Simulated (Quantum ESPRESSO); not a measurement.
# Band structures of MgO and CaO

MgO and CaO in one structure type (Fm3̄m), both calculated in Quantum ESPRESSO with the PBE functional. They differ in one element alone, Mg and Ca, which stand in one column of the periodic table. Each panel has its zero at its own valence-band top.

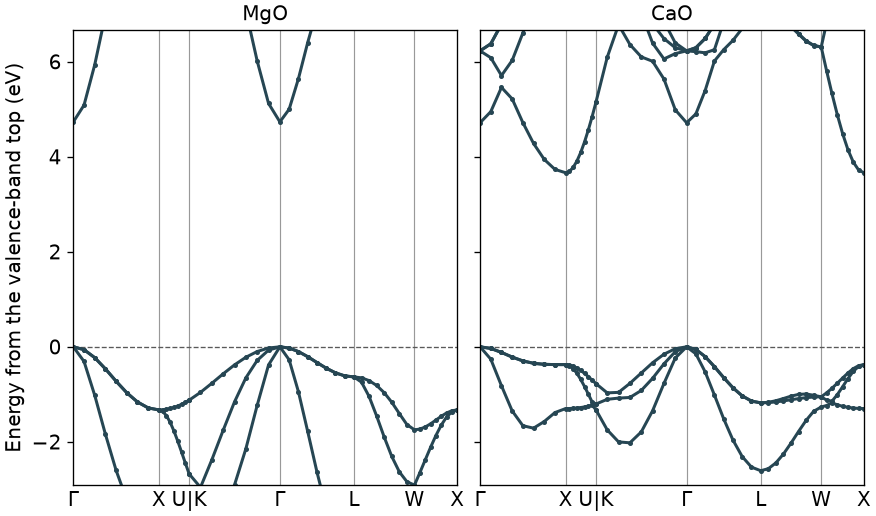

```
compound  a (Å)  gap on the path (eV)      kind  valence top  conduction bottom
     MgO   4.22                  4.73    direct            Γ                  Γ
     CaO   4.81                  3.66  indirect            Γ                  X
```

From MgO to CaO the gap falls, from 4.73 to 3.66 eV. MgO is direct and CaO is indirect.

Wall times in the study that this comes from, which may hold more runs than are used here (Quantum ESPRESSO's pw.x, PBE, 2 atoms), all on 4 MPI ranks of Arm Neoverse V1, shared host:

| run | formula | k-mesh | cutoff | wall time |
| --- | --- | --- | --- | --- |
| SCF | MgO | 8×8×8 | 76 Ry | 2.2 s |
| bands at fixed density | MgO | – | 76 Ry | 1.4 s |
| SCF | CaO | 8×8×8 | 72 Ry | 4.6 s |
| bands at fixed density | CaO | – | 72 Ry | 3.2 s |

Each time is that of one step. Some steps read the files of earlier runs, which need not all be listed here.

[This study's Quantum ESPRESSO runs used version 7.5.]
